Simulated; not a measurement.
**Charge state −1 of Ge_B in BP (F-43m)**

Wanted: the geometry of Ge_B at charge −1 in BP (F-43m), and the states that it brings. We take a cell of 54 host atoms with 1 B taken out and 1 Ge put in.

Main program and level: unnamed code; plane-wave PAW DFT, r2SCAN; relaxation and single points of a defect supercell at fixed charge in a uniform background.

## Step 1: Starting point

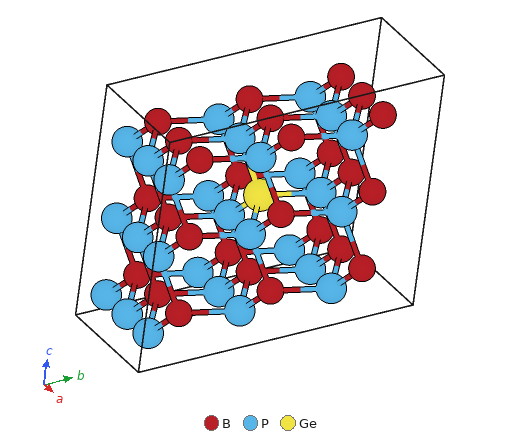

The cell as given, slightly off an axis (boron red, phosphorus blue, germanium yellow).

The cell holds 54 atoms: 26 B, 27 P and 1 Ge. Its edges and angles: a = 9.623 Å, b = 9.623 Å, c = 9.623 Å, α = 60.0°, β = 60.0°, γ = 60.0°. It derives from BP (space group F-43m). Nearest the centre at fractional (0.667, 0.333, 0.667): Ge47 at 0.00 Å, P22 at 1.96 Å, P40 at 1.96 Å, P24 at 1.96 Å, P28 at 1.96 Å, B41 at 3.21 Å, B35 at 3.21 Å, B29 at 3.21 Å. The cell carries charge −1.

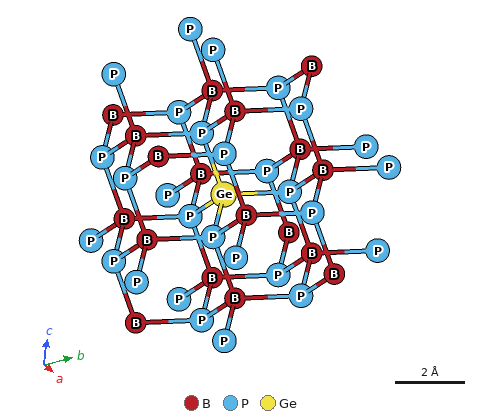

The atoms within 5 Å of the centre.

As a file:

```xyz
54
Lattice="0.0000 6.8046 6.8046 6.8046 0.0000 6.8046 6.8046 6.8046 0.0000" Properties=species:S:1:pos:R:3 pbc="T T T"
B     0.0000    0.0000    0.0000
P     3.4023    3.4023    3.4023
B     2.2682    2.2682    0.0000
P     5.6705    5.6705    3.4023
B     4.5364    4.5364    0.0000
P     7.9386    7.9386    3.4023
B     2.2682    0.0000    2.2682
P     5.6705    3.4023    5.6705
B     4.5364    2.2682    2.2682
P     7.9386    5.6705    5.6705
B     6.8046    4.5364    2.2682
P    10.2068    7.9386    5.6705
B     4.5364    0.0000    4.5364
P     7.9386    3.4023    7.9386
B     6.8046    2.2682    4.5364
P    10.2068    5.6705    7.9386
B     9.0727    4.5364    4.5364
P    12.4750    7.9386    7.9386
B     0.0000    2.2682    2.2682
P     3.4023    5.6705    5.6705
B     2.2682    4.5364    2.2682
P     5.6705    7.9386    5.6705
B     4.5364    6.8046    2.2682
P     7.9386   10.2068    5.6705
B     2.2682    2.2682    4.5364
P     5.6705    5.6705    7.9386
B     4.5364    4.5364    4.5364
P     7.9386    7.9386    7.9386
B     6.8046    6.8046    4.5364
P    10.2068   10.2068    7.9386
B     4.5364    2.2682    6.8046
P     7.9386    5.6705   10.2068
B     6.8046    4.5364    6.8046
P    10.2068    7.9386   10.2068
B     9.0727    6.8046    6.8046
P    12.4750   10.2068   10.2068
B     0.0000    4.5364    4.5364
P     3.4023    7.9386    7.9386
B     2.2682    6.8046    4.5364
P     5.6705   10.2068    7.9386
B     4.5364    9.0727    4.5364
P     7.9386   12.4750    7.9386
B     2.2682    4.5364    6.8046
P     5.6705    7.9386   10.2068
B     4.5364    6.8046    6.8046
P     7.9386   10.2068   10.2068
Ge    6.8046    9.0727    6.8046
P    10.2068   12.4750   10.2068
B     4.5364    4.5364    9.0727
P     7.9386    7.9386   12.4750
B     6.8046    6.8046    9.0727
P    10.2068   10.2068   12.4750
B     9.0727    9.0727    9.0727
P    12.4750   12.4750   12.4750
```

Screening for the image-charge correction: ε∞ = 9.31, ε0 = 9.42, computed on the host (DFPT, PBEsol, on the r2SCAN cell), and a cell off the functional's own equilibrium shifts the ionic part.

The cell's shortest repeat is 9.6 Å.

## Step 2: Relaxation, r2SCAN

Each atom starts 0.05 Å or so off its site in a random direction: a symmetric start keeps its symmetry, and would miss off-centre moves and Jahn–Teller distortions. Forces are taken on a 2×2×2 shifted mesh. The cell holds 1 electron more than the neutral one, with a uniform background that keeps it neutral on the whole.

Contents of qm1.relax/input.yaml:

```yaml
crystal:
  lattice:
    - [0.0, 2.26818541, 2.26818541]
    - [2.26818541, 0.0, 2.26818541]
    - [2.26818541, 2.26818541, 0.0]
  atoms:
    - { symbol: B, position: [0.0, 0.0, 0.0] }
    - { symbol: P, position: [0.75, 0.75, 0.75] }
  supercell: [3, 3, 3]
  defects: [{ substitution: { at: 46, symbol: Ge } }]
total_charge: -1
basis:
  ecutwfc: 500
  xc_grid: 2
hamiltonian:
  xc: r2scan
  pseudopotentials: { kind: paw, paw: { folder: soft_1 } }
kpoints:
  mp_grid: { grid: [2, 2, 2], shift: [0.5, 0.5, 0.5] }
scf:
  occupations: { method: fixed }
  max_iter: 60
output:
  forces: true
  charged_corrections: { epsilon: 9.31, static_epsilon: 9.42 }
relax:
  f_tol: 0.02
  max_steps: 80
  random_displacement: { amplitude: 0.05, seed: 5640 }
checkpoint:
  write: "../qm1.relax.run"
  compress: false
  write_wavefunctions: true
  write_every: 100000
```

On the command line:

```
$ dft run input.yaml --threads 4 --pin off --max-ram 7536MiB --backend cpu --events-out ev --progress --plain --runs-dir out
```

Numbers of over 12 decimals in the logs are rounded to 6 here.

What it wrote:

```text
[... repeated set-up lines and file paths are left out, and long positions are rounded to six places ...]
Engine: dft, aarch64-unknown-linux-gnu
Pseudopotentials: kind: paw
Pseudopotential: B, paw, valence charge 3, recommended cutoff 500 eV (meta_gga), soft_1/B.paw
Pseudopotential: P, paw, valence charge 5, recommended cutoff 500 eV (meta_gga), soft_1/P.paw
Pseudopotential: Ge, paw, valence charge 14, recommended cutoff 500 eV (meta_gga), soft_1/Ge.paw
Functional definition: r2SCAN
  parameter k0 = 0.174
  parameter k1 = 0.065
  parameter a1 = 4.9479
  exchange = r2scan_x(k0 = k0, k1 = k1, a1 = a1)
  correlation = r2scan_c
Crystal: 54 atoms, lattice volume = 630.129 Å³
Basis set: ecut = 500 eV, 16049 PW (Γ), exchange–correlation on 144×144×144 points (8 copies of the dense FFT grid, shifted against one another)
Bands: 168, of which v1, the nominal top of the filled ones, is band 114 counted from 1 (113 counted from 0)
Symmetry: 1 space group operations
k-points: 4 of 8 (time reversal used)
Non-local potential: B, projectors of the file, l = 0: 2, l = 1: 2, l = 2: 1
Non-local potential: P, projectors of the file, l = 0: 2, l = 1: 2, l = 2: 1
Non-local potential: Ge, projectors of the file, l = 0: 2, l = 1: 2, l = 2: 3, l = 3: 1
PAW form: soft (Blöchl's): semilocal exchange-correlation on the pseudo side does not see the compensation charge
PAW frozen core: B, regenerated for the run's functional (the file was generated under x = pbe(κ = 0.804, μ = 0.219515), c = pbe(β = 0.066725))
PAW frozen core: P, regenerated for the run's functional (the file was generated under x = pbe(κ = 0.804, μ = 0.219515), c = pbe(β = 0.066725))
PAW frozen core: Ge, regenerated for the run's functional (the file was generated under x = pbe(κ = 0.804, μ = 0.219515), c = pbe(β = 0.066725))
PAW one-centre angular grid: B, 302 points (default); XC on 223 of its mesh's 2233 points in the sphere
PAW one-centre angular grid: P, 302 points (default); XC on 160 Gauss nodes
PAW one-centre angular grid: Ge, 590 points (default); XC on 160 Gauss nodes
Initial density: superposition of atomic densities (chi_scale 0.1, normalization cell, long waves kept (reshape's long-wave potential 0.04 eV rms))
Initial wavefunctions: pseudopotential atomic-orbital guess
Functional: x = r2scan, c = r2scan; τ floored in thin density (d = 2e-4 eV/Å³)
SCF iter   1: F=—  HF=-28887.249644 eV  |F-HF|=—  |Δ(HF+E_count)|=         —  Δρ=8.51e-2  dr2=4.91e1  dr2_τ=5.68e0  ethr=3.10e-3  ⟨swp⟩=6.2  Hψ=2408  notcnv=0  defer=202
preconditioner: auto → Resta (q_TF=auto, 2.303 Å⁻¹)  ε∞=4.5  [insulator: Δε(μ)=0.046 eV  Ē_g=11.727 eV  n_scr=136 (ndim 8)  ℏωp=21.8 eV  f_vac=0.000  ε∞_Penn≈4.5]
SCF iter   2: F=—  HF=-28878.479198 eV  |F-HF|=—  |Δ(HF+E_count)|=    8.77e0  Δρ=4.25e-2  dr2=1.07e1  dr2_τ=2.41e-1  ethr=3.10e-3  ⟨swp⟩=3.0  Hψ=1181  notcnv=0  defer=203
SCF iter   3: F=—  HF=-28877.440562 eV  |F-HF|=—  |Δ(HF+E_count)|=    1.04e0  Δρ=8.45e-3  dr2=4.85e-1  dr2_τ=1.79e-2  ethr=3.10e-3  ⟨swp⟩=3.0  Hψ=992  notcnv=0  defer=193
SCF iter   4: F=—  HF=-28877.450969 eV  |F-HF|=—  |Δ(HF+E_count)|=   1.04e-2  Δρ=1.43e-3  dr2=1.13e-2  dr2_τ=6.34e-4  ethr=2.13e-4  ⟨swp⟩=3.8  Hψ=1009  notcnv=0  defer=208
SCF iter   5: F=—  HF=-28877.455371 eV  |F-HF|=—  |Δ(HF+E_count)|=   4.40e-3  Δρ=4.27e-4  dr2=2.40e-3  dr2_τ=5.16e-5  ethr=4.95e-6  ⟨swp⟩=4.0  Hψ=995  notcnv=0  defer=208
SCF iter   6: F=—  HF=-28877.454703 eV  |F-HF|=—  |Δ(HF+E_count)|=   6.68e-4  Δρ=9.54e-5  dr2=4.78e-5  dr2_τ=1.71e-6  ethr=1.05e-6  ⟨swp⟩=2.0  Hψ=1136  notcnv=0  defer=208
SCF iter   7: F=-28877.454661 eV  HF=-28877.454666 eV  |F-HF|=4.84e-6  |Δ(HF+E_count)|=   3.71e-5  Δρ=3.62e-5  dr2=6.69e-6  dr2_τ=2.05e-7  ethr=4.39e-9  ⟨swp⟩=7.2  Hψ=2604  notcnv=0
SCF 1 converged in 7 iterations: F = -28877.454661 eV  dr2 = 6.69e-6
  greatest PAW one-centre occupation: 0.998 electrons in one spin orbital (limit 2), on the Ge atom at site 46 (counted from 0), in its partial waves of l = 2
relax step   1: F+E_penalty+E_count = -28877.45466071 eV  Δ(F+E_penalty+E_count) = +0.000e0 eV  max|allowed force component| = 7.355e0 eV/Å  Δτ_max = 0.0000 Å  (7 SCF iters, dr2 threshold 1.00e-5 eV, accepted)
[... the SCF cycles and remarks between the steps are left out from here to the last step ...]
relax step   2: F+E_penalty+E_count = -28881.59527066 eV  Δ(F+E_penalty+E_count) = -4.141e0 eV  max|allowed force component| = 1.645e0 eV/Å  Δτ_max = 0.1949 Å  (6 SCF iters, dr2 threshold 1.00e-4 eV, accepted)
relax step   3: F+E_penalty+E_count = -28882.28902554 eV  Δ(F+E_penalty+E_count) = -6.938e-1 eV  max|allowed force component| = 1.312e-1 eV/Å  Δτ_max = 0.0980 Å  (5 SCF iters, dr2 threshold 1.00e-4 eV, accepted)
relax step   4: F+E_penalty+E_count = -28882.29641212 eV  Δ(F+E_penalty+E_count) = -7.387e-3 eV  max|allowed force component| = 2.575e-2 eV/Å  Δτ_max = 0.0086 Å  (4 SCF iters, dr2 threshold 1.08e-6 eV, accepted)
SCF iter   1: F=—  HF=-28882.296807 eV  |F-HF|=—  |Δ(HF+E_count)|=         —  Δρ=1.26e-4  dr2=9.08e-5  dr2_τ=4.21e-5  ethr=3.75e-7  ⟨swp⟩=5.0  Hψ=1333  notcnv=0  defer=208
SCF iter   2: F=—  HF=-28882.296623 eV  |F-HF|=—  |Δ(HF+E_count)|=   1.84e-4  Δρ=6.82e-5  dr2=2.05e-5  dr2_τ=1.81e-7  ethr=3.98e-8  ⟨swp⟩=3.0  Hψ=1160  notcnv=0  defer=208
SCF iter   3: F=—  HF=-28882.296622 eV  |F-HF|=—  |Δ(HF+E_count)|=   9.35e-7  Δρ=1.14e-5  dr2=5.68e-7  dr2_τ=2.35e-8  ethr=9.01e-9  ⟨swp⟩=2.8  Hψ=890  notcnv=0  defer=208
SCF iter   4: F=-28882.296622 eV  HF=-28882.296622 eV  |F-HF|=6.99e-8  |Δ(HF+E_count)|=   1.00e-7  Δρ=3.05e-6  dr2=5.17e-8  dr2_τ=1.35e-9  ethr=4.39e-11  ⟨swp⟩=6.0  Hψ=2295  notcnv=0
SCF 5 converged in 4 iterations: F = -28882.296622 eV  dr2 = 5.17e-8
relax step   5: F+E_penalty+E_count = -28882.29662217 eV  Δ(F+E_penalty+E_count) = -2.101e-4 eV  max|allowed force component| = 1.149e-2 eV/Å  Δτ_max = 0.0016 Å  (4 SCF iters, accepted)
NSCF: frozen V_eff on 4 k-points
the band table was solved once a step of the walk had ended and its energy, with any forces and stress, was formed, with the checks that follow a solve (4102 applications of the Hamiltonian). They found nothing against the state; [...]
iter 1 solved again at ethr=2.27e-11 eV; its pass at ethr=3.10e-3 eV (dr2=5.17e-8 eV) is discarded
SCF iter   1: F=—  HF=-28882.296622 eV  |F-HF|=—  |Δ(HF+E_count)|=         —  Δρ=3.05e-6  dr2=5.17e-8  dr2_τ=1.35e-9  ethr=2.27e-11  ⟨swp⟩=1.0  Hψ=1880  notcnv=0
SCF iter   2: F=-28882.296622 eV  HF=-28882.296622 eV  |F-HF|=4.67e-9  |Δ(HF+E_count)|=   2.48e-8  Δρ=1.60e-6  dr2=1.26e-8  dr2_τ=1.94e-10  ethr=2.27e-11  ⟨swp⟩=5.0  Hψ=2060  notcnv=0
SCF 6 converged in 2 iterations: F = -28882.296622 eV  dr2 = 1.26e-8
NSCF: frozen V_eff on 4 k-points
the band table was solved once a step of the walk had ended and its energy, with any forces and stress, was formed, with the checks that follow a solve (2514 applications of the Hamiltonian). They found nothing against the state; [...]
SCF converged after 2 iterations
Free energy (F): -28882.296622 eV
Harris-Foulkes:  -28882.296622 eV  (|F-HF|=4.67e-9)
Internal energy: -28882.296622 eV  (E = F + TS)
E sigma→0 (E₀):  -28882.296622 eV
Fermi energy:    11.037479 eV
--- Per-component energies (eV) ---
  E_band       = 417.035432
  E_kinetic    = 3342.683902
  E_local      = -4298.583248  (includes V_loc(G=0)·N_el)
  E_nonlocal   = 1265.801556
  E_hartree    = 1773.040816
  E_xc         = -2794.434177
  E_vxc        = -2998.053213  (∫ρ·V_xc dr)
  E_paw        = -19379.920677  (= ΣΔE_a)
  E_vpaw       = -577.497326  (= ΣTr[D̂ρ^β])
  E_aug_tail   = 0.000003  (compensation charges beyond the density's cutoff)
  E_vtau       = 136.602732  (kinetic-family band-sum trace: ∫τ·v_τ [+ j·A + Jᵃ·Aᵃ] dr)
  E_ewald      = -8786.866797
  E_core_change = -4.017999  (= ΣΔE_core)
  E_smearing   = -0.000000  (= −TS)
  E_closure    = -0.000000  (closes the sum)
  E_deformation_potential = -16.538383  (in the stress; not in F)
  Σ components = -28882.296622   (vs F -28882.296622, Δ=0.00e0)
--- Forces (eV/Å), atoms counted from 1 ---
  atom   1  B      0.00013653    -0.00016181    -0.00072437
  atom   2  P      0.00312534     0.00126406    -0.00078794
  [... 19 atoms left out ...]
  atom  22  P     -0.00521496    -0.00473109    -0.00212221
  [... 1 atom left out ...]
  atom  24  P     -0.00368799    -0.00253255     0.00263607
  atom  25  B      0.00030838     0.00035488    -0.00059586
  [... 2 atoms left out ...]
  atom  28  P     -0.00119345     0.00033862    -0.00051122
  atom  29  B     -0.00161701    -0.00095988    -0.00218855
  [... 5 atoms left out ...]
  atom  35  B     -0.00219752    -0.00039211    -0.00087408
  [... 4 atoms left out ...]
  atom  40  P      0.00218716    -0.00213804    -0.00125480
  atom  41  B     -0.00176307     0.00016682    -0.00131903
  [... 3 atoms left out ...]
  atom  45  B     -0.00100878    -0.00005083    -0.00017310
  [... 1 atom left out ...]
  atom  47  Ge     0.00837198     0.01157534     0.00801465
  [... 7 atoms left out ...]
  max |Σ_I F_I| component: 4.02e-3 eV/Å
--- Charged-cell corrections in eV (Makov–Payne, q = -1.000 e, ε = 9.420) ---
  F (periodic)     = -28882.296622  (uncorrected; the corrections below are reported, never added to it)
  E_corr1          = +0.257494  (monopole, q²α_M/2εL)
  F Makov-Payne    = -28882.039128  (F + E_corr1; no measured alignment; for a localised charge, not one spread in a band: unchecked)
  no potential alignment in this run, which stands beside a crystal: run the host's input off dft write-host-input, and read the two finished runs by dft place-levels (neither reads a slab, a wire or a sheet, whose cell leaves a vacuum)
--- Band table (eV) ---
  k-point 0: bands = ["-15.7171", "-15.7171", "-15.7133", "-15.6529", [... 160 left out ...] "15.8845", "15.9221", "15.9222", "16.9644"]
  k-point 1: bands = ["-15.7171", "-15.7171", "-15.7133", "-15.6529", [... 160 left out ...] "15.9007", "15.9178", "15.9931", "16.0340"]
  [... further k-points left out ...]
--- Relaxed structure (5 steps of the walk, 5 accepted, 0 SCFs on fresh bases) ---
  F+E_penalty+E_count = -28882.29662217 eV   max|allowed force component| = 1.149e-2 eV/Å
  atoms:
    - { symbol: B, position: [0.000138, 1.3814180451036302e-5, -0.000523] }
    - { symbol: P, position: [0.249544, 0.250727, 0.248863] }
    [... 19 atoms left out ...]
    - { symbol: P, position: [0.573293, 0.240599, 0.572658] }
    [... 1 atom left out ...]
    - { symbol: P, position: [0.572490, 0.239794, 0.946394] }
    - { symbol: B, position: [0.328890, 0.334305, 0.002691] }
    [... 2 atoms left out ...]
    - { symbol: P, position: [0.572486, 0.614343, 0.571843] }
    - { symbol: B, position: [0.328820, 0.334570, 0.666621] }
    [... 5 atoms left out ...]
    - { symbol: B, position: [0.328876, 0.670661, 0.666363] }
    [... 4 atoms left out ...]
    - { symbol: P, position: [0.947041, 0.239792, 0.571835] }
    - { symbol: B, position: [0.667264, -0.003875, 0.666615] }
    [... 3 atoms left out ...]
    - { symbol: B, position: [0.667262, 0.334569, 0.328167] }
    [... 1 atom left out ...]
    - { symbol: Ge, position: [0.666939, 0.334260, 0.666285] }
    [... 7 atoms left out ...]
```

Wall time 2.3 min (4 threads of Arm Neoverse V1, shared host); peak memory 3.1 GiB; 9.1 min of CPU time.

Relaxation path:

```
step  energy less that of the first step (eV)  largest force component (eV/Å)
   1                                   0.0000                          7.3555
   2                                  -4.1406                          1.6452
   3                                  -4.8344                          0.1312
   4                                  -4.8418                          0.0258
   5                                  -4.8420                          0.0115
```

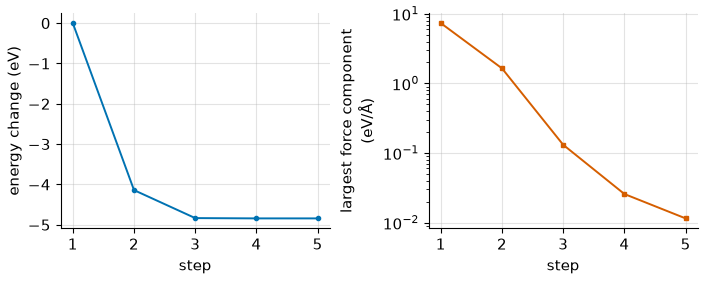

Energy and largest force along the relaxation.

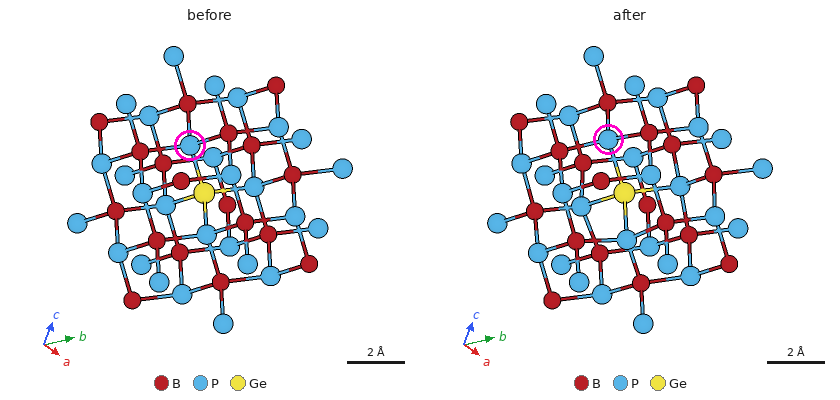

Before and after: the atoms that start within 5 Å of the centre. P24, which moves most, is ringed if it is among them.

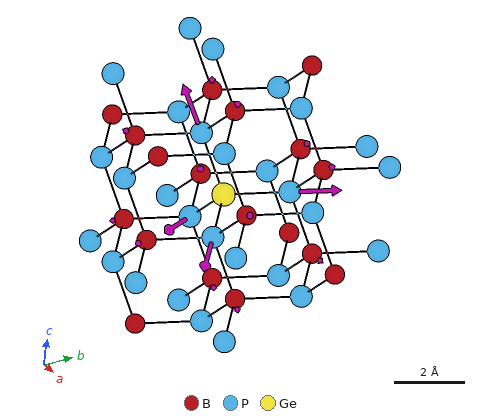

Displacements in the relaxation from the typed sites near the centre, exaggerated, the mean shift taken out; the longest in the cell stands for 0.24 Å.

The atoms that moved most (Å, from the sites as typed, ahead of the random displacement, the mean shift of all atoms taken out):

```
atom      dx      dy      dz  length
 P24   0.136   0.136  -0.145   0.240
 P28   0.136  -0.145   0.136   0.240
 P40  -0.145   0.136   0.136   0.240
 P22  -0.134  -0.134  -0.134   0.232
  B9  -0.025  -0.005   0.028   0.038
 B35   0.028  -0.025  -0.005   0.038
 B51  -0.005  -0.025   0.028   0.038
 B37  -0.005   0.028  -0.025   0.038
```

The largest force component ends at 0.0115 eV/Å, within the tolerance of 0.02 eV/Å. The energy fell by 4.84 eV, counted from the randomly displaced start.

Neighbours of Ge47 at the end:

```
atom  distance (Å)
 P28         2.201
 P40         2.201
 P24         2.201
 P22         2.207
 B53         3.235
 B11         3.235
 B43         3.235
 B51         3.245
 B25         3.245
 B35         3.245
  B5         3.245
  B9         3.245
 B37         3.245
 B29         3.251
 B45         3.251
 B41         3.251
```

[end of part 1 of 2]

[Logs are printed without paths, hosts, clocks, repeated set-up lines and the standing remarks that a program may print on its own settings, such as how far it seeks lower states.]

[Hosts, paths, dates, database ids (printed as entryN), source tags and the programs' standing remarks are cut or masked in the printed files.]

[A defect's name tells the site on which it was built; relaxed atoms can leave that site.]

[For some hosts the program warned that the k-mesh of the response run may be too coarse for force constants and the static dielectric constant; such warnings are not shown here.]
